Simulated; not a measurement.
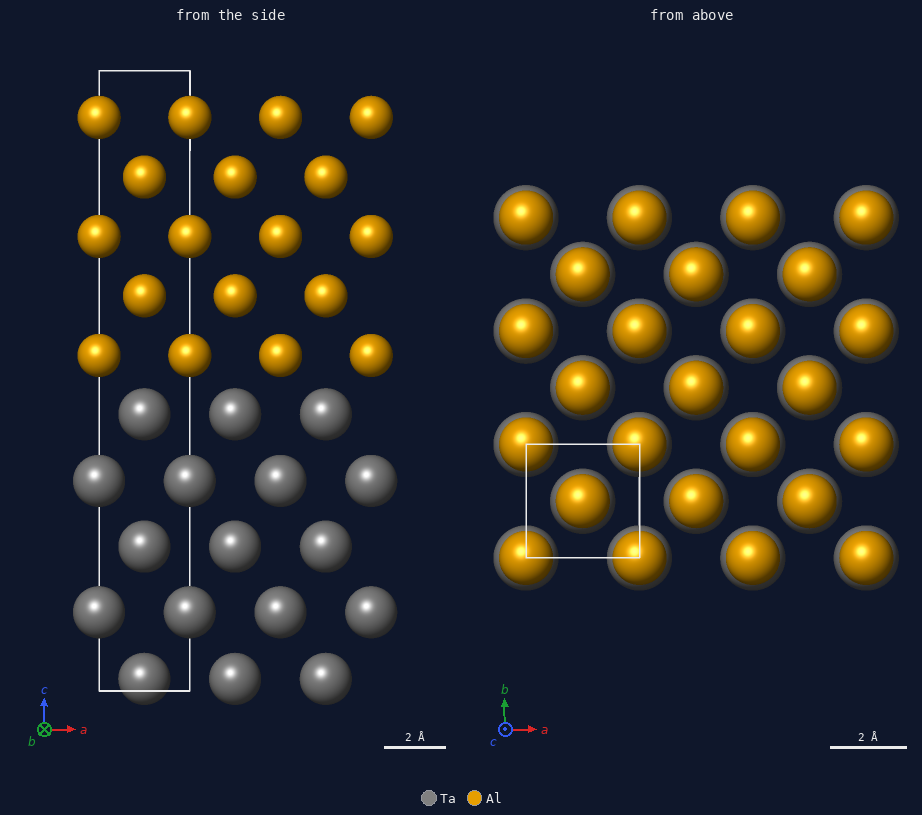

A spheres-only picture of a periodic stack of two materials, seen from the side and from above; the box is the simulation cell in a reduced setting, and 3×3 cells are drawn in the plane (a layer on the cell's face shows at both ends).

Q: What does the stack consist of?

A: Ta (1 0 0) (Fm-3m, 5 atoms) and Al (1 0 0) (Fm-3m, 5 atoms).

Q: Give the in-plane cell and the period of the stack.

A: The in-plane vectors are 2.99 and 2.99 Å long, those of Ta, to which Al is strained; the stack repeats after 20.4 Å.

The atoms and the stacking vector were relaxed with the program, DFT PBE, scalar-relativistic, plane waves, PAW, the in-plane cell held. The two parents, named as they started, are listed structures, not always the stable forms, and thin layers can change their stacking on relaxation.

Time and hardware: the PBE cell relaxation behind this (10 atoms in its input) took 11 min of wall time on one thread of Intel Xeon at 2.5 GHz (Skylake/Cascade Lake), with a peak memory of 0.83 GiB. The host was shared, so the time is rough. The program was a development build.
